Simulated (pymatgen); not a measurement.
# Reading strain from powder lines: TiFeSi

TiFeSi (space group Ima2, No. 46), a = 6.997 Å, b = 10.830 Å and c = 6.287 Å. Kinematic patterns for Cu Kα₁ radiation (1.5406 Å), computed for this cell and for copies with all axes scaled by +0.5 % and +1.0 %.

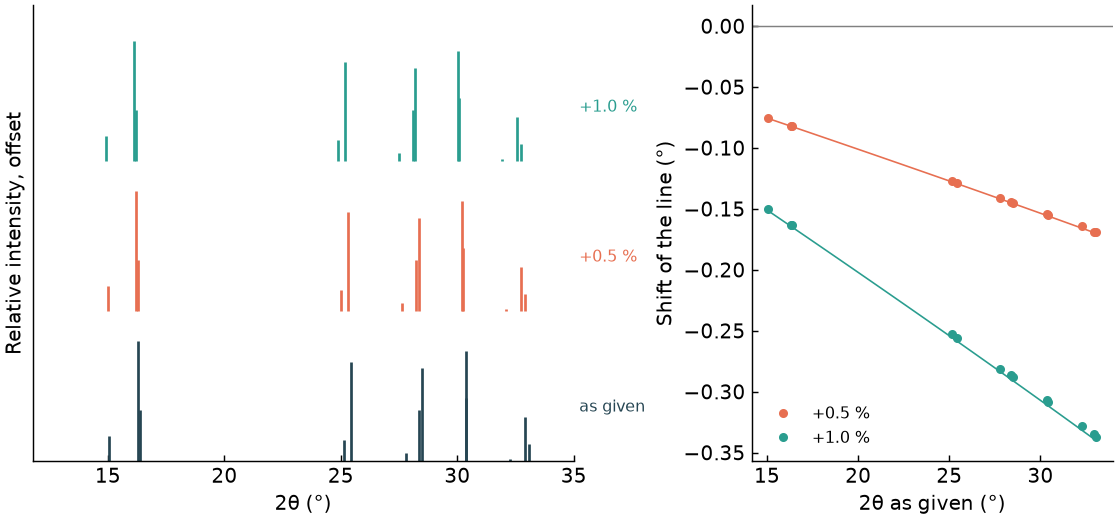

When every axis grows by 1.0 %, (110) at 15.06° moves by −0.15° and (040) at 33.06° by −0.34°. Differentiating Bragg's law gives Δ(2θ) = −2 tan θ · Δd/d (the curves on the right), so the same strain shifts lines at high angles most. That's why lattice constants are best taken from them.

What the underlying runs cost (pymatgen, X-ray powder pattern, TiFeSi): 3 runs, 1.5 s each, on 1 thread of Arm Neoverse V1, shared host.
